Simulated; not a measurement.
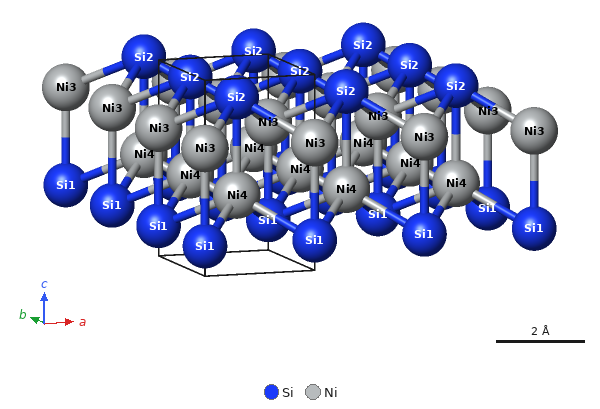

The input geometry (ball-and-stick view of the cell of the calculation, repeated 3 × 3 × 1, seen slightly off an axis; atoms are numbered from 1 in the order of the input).

## Band-structure calculation, with input and output: NiSi

The run: band-structure calculation of NiSi (Pmmn, 4 atoms in the cell). Method and program: DFT PBEsol, scalar-relativistic, plane waves, PAW, no spin polarisation.

The structure derives from a Materials Project entry. Figures and captions count atoms from 1; the log counts them from 0 in places.

Input
```yaml
crystal:
  lattice:
    - [2.6470312087, 0.0, 0.0]
    - [0.0, 3.2062994093, 0.0]
    - [0.0, 0.0, 4.5137990894]
  atoms:
    - { symbol: Si, position: [0.0, 0.0, 0.1537564104] }
    - { symbol: Si, position: [0.5, 0.5, 0.8462435896] }
    - { symbol: Ni, position: [0.0, 0.0, 0.6521752758] }
    - { symbol: Ni, position: [0.5, 0.5, 0.3478247242] }
basis:
  ecutwfc: 420
kpoints:
  mp_grid: { grid: [16, 14, 10] }
  band_path:
    path:
      - [[0.0, 0.0, 0.0], [0.5, 0.0, 0.0], [0.5, 0.5, 0.0], [0.0, 0.5, 0.0], [0.0, 0.0, 0.0], [0.0, 0.0, 0.5], [0.5, 0.0, 0.5], [0.5, 0.5, 0.5], [0.0, 0.5, 0.5], [0.0, 0.0, 0.5]]
      - [[0.5, 0.0, 0.0], [0.5, 0.0, 0.5]]
      - [[0.0, 0.5, 0.0], [0.0, 0.5, 0.5]]
      - [[0.5, 0.5, 0.0], [0.5, 0.5, 0.5]]
    npoints: 12
hamiltonian:
  xc: pbesol
scf:
  occupations: { method: fermi_dirac, width: 0.1 }
  n_extra_bands: 6
output:
  forces: true
  stress: true
  eigenvalues: true
```

Command:
```bash
dft run input.yaml --threads 2 --pin off --max-ram 5120MiB --backend cpu --events-out ev --progress --plain --runs-dir out
```

What the program printed
```
scf.n_extra_bands = 6 over 22 filled bands (N_el = 44.0): the run solves 28 bands
Engine: dft, aarch64-unknown-linux-gnu
Pseudopotentials: kind: paw
Pseudopotential: Si, paw, valence charge 4, recommended cutoff 420 eV (normal), Si.paw
Pseudopotential: Ni, paw, valence charge 18, recommended cutoff 420 eV (normal), Ni.paw
Functional definition: PBEsol
  exchange = pbesol_x
  correlation = pbesol_c
Crystal: 4 atoms, lattice volume = 38.309 Å³
Basis set: ecut = 420 eV, 757 PW (Γ), exchange–correlation on 36×48×64 points (8 copies of the dense FFT grid, shifted against one another)
Bands: 28, of which v1, the nominal top of the filled ones, is band 22 counted from 1 (21 counted from 0)
Symmetry: 8 space group operations
Space group: Pmmn (ITA 59), of the structure as read, at distance tolerance 3.4e-5 Å
k-points: 432 of 2240
Non-local potential: Si, projectors of the file, l = 0: 2, l = 1: 2, l = 2: 2
Non-local potential: Ni, projectors of the file, l = 0: 3, l = 1: 2, l = 2: 3, l = 3: 1
PAW form: soft (Blöchl's): semilocal exchange-correlation on the pseudo side does not see the compensation charge
PAW frozen core: Si, regenerated for the run's functional, and the local potential with it (the file was generated under x = pbe(κ = 0.804, μ = 0.2195149727645171), c = pbe(β = 0.06672455060314922))
PAW frozen core: Ni, regenerated for the run's functional, and the local potential with it (the file was generated under x = pbe(κ = 0.804, μ = 0.2195149727645171), c = pbe(β = 0.06672455060314922))
PAW one-centre angular grid: Si, 110 points (default); XC on 64 Gauss nodes
PAW one-centre angular grid: Ni, 590 points (default); XC on 64 Gauss nodes
Initial density: superposition of atomic densities (neutral atoms: chi_scale 0, normalization atom), corrected by the library's trained network
Initial wavefunctions: pseudopotential atomic-orbital guess
Functional: x = pbesol(κ = 0.804, μ = 0.12345679012345678), c = pbesol(β = 0.046)
SCF iter   1: F=—  HF=-12854.327886 eV  |F-HF|=—  |Δ(HF+E_count)|=         —  Δρ=1.12e-2  dr2=2.28e-2  ethr=1.77e-3  ⟨swp⟩=5.3  Hψ=51099  notcnv=0
preconditioner: auto → Kerker (q_TF=auto, 2.792 Å⁻¹)  [metal: Δε(μ)=0.005 eV  Ē_g=9.482 eV  σ=0.100 eV  W_gap=0.01  n_scr=16 (ndim 8)  ℏωp=31.7 eV  f_vac=0.000  D(μ)=0.74/eV (n_scr^D=2)]
SCF iter   2: F=—  HF=-12854.322355 eV  |F-HF|=—  |Δ(HF+E_count)|=   5.53e-3  Δρ=3.51e-3  dr2=4.36e-3  ethr=5.18e-5  ⟨swp⟩=2.2  Hψ=25005  notcnv=0  defer=66
SCF iter   3: F=—  HF=-12854.321523 eV  |F-HF|=—  |Δ(HF+E_count)|=   8.32e-4  Δρ=1.40e-3  dr2=1.19e-3  ethr=9.90e-6  ⟨swp⟩=1.0  Hψ=12184  notcnv=0  defer=66
SCF iter   4: F=—  HF=-12854.321192 eV  |F-HF|=—  |Δ(HF+E_count)|=   3.30e-4  Δρ=2.76e-4  dr2=3.49e-5  ethr=2.72e-6  ⟨swp⟩=2.1  Hψ=17010  notcnv=0  defer=66
SCF iter   5: F=—  HF=-12854.321169 eV  |F-HF|=—  |Δ(HF+E_count)|=   2.35e-5  Δρ=8.55e-5  dr2=3.82e-6  ethr=7.93e-8  ⟨swp⟩=2.4  Hψ=18762  notcnv=0  defer=68
SCF iter   6: F=—  HF=-12854.321168 eV  |F-HF|=—  |Δ(HF+E_count)|=   6.89e-7  Δρ=1.34e-5  dr2=3.71e-8  ethr=2.27e-10  ⟨swp⟩=5.6  Hψ=59557  notcnv=0
SCF iter   7: F=-12854.321168 eV  HF=-12854.321168 eV  |F-HF|=6.50e-9  |Δ(HF+E_count)|=   8.63e-9  Δρ=6.60e-6  dr2=1.17e-8  ethr=8.43e-11  ⟨swp⟩=4.3  Hψ=44179  notcnv=0
SCF 1 converged in 7 iterations: F = -12854.321168 eV  dr2 = 1.17e-8
  greatest PAW one-centre occupation: 1.001 electrons in one spin orbital (limit 2), on the Ni atom at site 3 (counted from 0), in its partial waves of l = 1
```

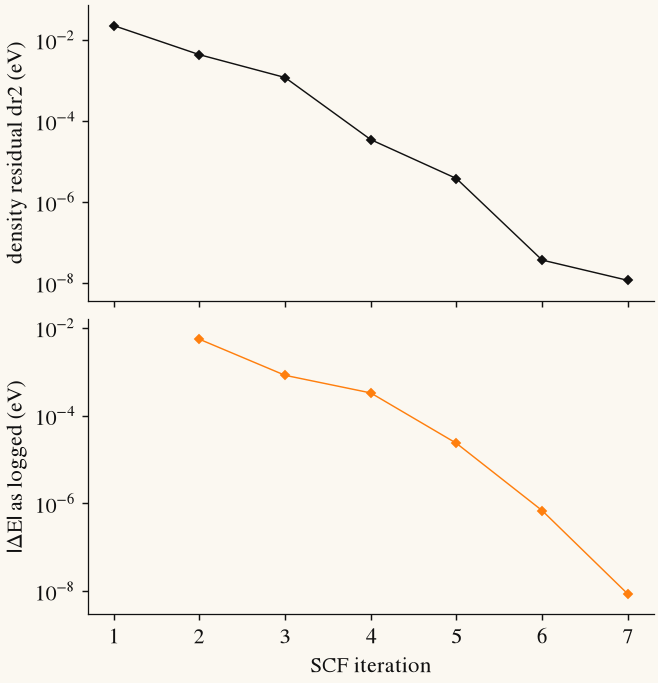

Convergence of the self-consistent field: density residual dr2 and size of the energy change against the SCF iteration. The residual falls at every step.

```
NSCF: frozen V_eff on 148 k-points
SCF converged after 7 iterations
Free energy (F): -12854.321168 eV
Harris-Foulkes:  -12854.321168 eV  (|F-HF|=6.50e-9)
Internal energy: -12854.296075 eV  (E = F + TS)
E sigma→0 (E₀):  -12854.308621 eV
Entropy (-TS):   -0.025093 eV (-6.273 meV/atom)
Fermi energy:    19.782254 eV
--- Per-component energies (eV) ---
  E_band       = -462.937090
  E_kinetic    = 677.126173
  E_local      = -8487.986859  (includes V_loc(G=0)·N_el)
  E_nonlocal   = 1323.494980
  E_hartree    = 3703.232443
  E_xc         = -291.839932
  E_vxc        = -330.088171  (∫ρ·V_xc dr)
  E_paw        = -4188.043286  (= ΣΔE_a)
  E_vpaw       = -1051.955052  (= ΣTr[D̂ρ^β])
  E_aug_tail   = 0.000922  (compensation charges beyond the density's cutoff)
  E_ewald      = -5590.738215
  E_core_change = 0.457699  (= ΣΔE_core)
  E_smearing   = -0.025093  (= −TS)
  E_closure    = 0.000000  (closes the sum)
  Σ components = -12854.321168   (vs F -12854.321168, Δ=0.00e0)
--- Forces (eV/Å), atoms counted from 1 ---
  atom   1  Si     0.00000000     0.00000000    -0.00040467
  atom   2  Si    -0.00000000    -0.00000000     0.00040467
  atom   3  Ni     0.00000000    -0.00000000    -0.00024256
  atom   4  Ni    -0.00000000     0.00000000     0.00024256
  max |Σ_I F_I| component: 0.00e0 eV/Å
--- Stress (GPa, compression-positive) ---
       43.993960       0.000000       0.000000
        0.000000      43.981753       0.000000
        0.000000       0.000000      44.010584
  P = ⅓ Tr σ = 43.9954 GPa (439.954 kbar)
--- Band table (eV; the first three rows and the last of 432) ---
  k-point 0: bands = ["-84.3949", "-84.3718", "-45.1081", "-45.0515", "-45.0189", "-44.9324", "-44.8033", "-44.7513", "3.9108", "10.2561", "11.7684", "14.3010", "14.7743", "16.1201", "16.2593", "16.2828", "16.4062", "16.4976", "17.1721", "17.4834", "17.4947", "17.5036", "21.8882", "22.9978", "25.1895", "27.0417", "27.3686", "28.3595"]
  k-point 1: bands = ["-84.3949", "-84.3717", "-45.1080", "-45.0517", "-45.0189", "-44.9324", "-44.8033", "-44.7513", "3.9697", "9.8417", "12.0420", "14.3370", "14.7489", "16.1894", "16.1927", "16.2626", "16.4100", "16.5071", "17.1444", "17.4903", "17.6447", "17.6996", "21.8647", "23.1004", "24.6163", "27.2269", "27.6356", "27.7438"]
  k-point 2: bands = ["-84.3949", "-84.3717", "-45.1079", "-45.0520", "-45.0188", "-44.9324", "-44.8033", "-44.7513", "4.1387", "9.0655", "12.4468", "14.4226", "14.6823", "16.0305", "16.1348", "16.3984", "16.4204", "16.5359", "17.0692", "17.4785", "18.1927", "18.2161", "21.8051", "23.3934", "23.6117", "26.6204", "27.4637", "28.5874"]
  k-point 431: bands = ["-84.3780", "-84.3780", "-45.0740", "-45.0740", "-44.9896", "-44.9896", "-44.8265", "-44.8265", "11.6517", "11.6517", "11.8633", "11.8633", "14.0752", "14.0752", "15.2400", "15.2400", "16.2724", "16.2724", "17.0477", "17.0477", "18.3830", "18.3830", "19.1996", "19.1996", "21.6246", "21.6246", "27.7961", "27.7961"]
```

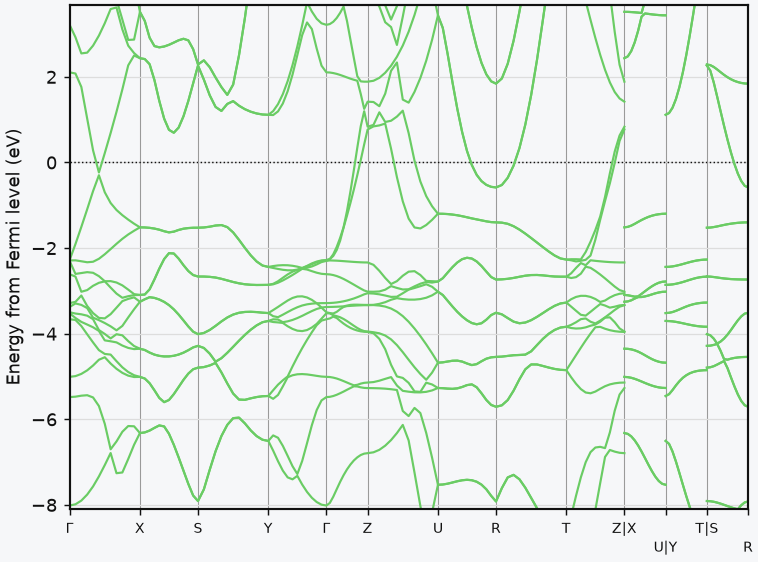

Band structure along Γ–X–S–Y–Γ–Z–U–R–T–Z|X–U|Y–T|S–R, with energies from the Fermi level. Bands cross the Fermi level: a metal at this level of theory.

Key numbers

- outcome: converged
- space group (tolerance 0.01 Å): Pmmn (59)
- electrons treated: 44
- free energy: −12854.3212 eV
- Fermi energy: 19.782 eV
- gap on the k-point mesh: none (metallic)
- pressure: 44.00 GPa
- largest force (length of the vector): under 0.001 eV/Å
- hardware: 2 threads of Arm Neoverse V1, 24 GiB of memory available, shared host
- wall time: 18 s (CPU time 36 s)
- peak memory: 0.59 GiB

Notes

Results for this metal are sensitive to the k-point mesh. The run has no spin polarisation, so a magnetic state may lie lower. The cell is under a pressure of 44 GPa at this level, so it is not at its equilibrium volume.
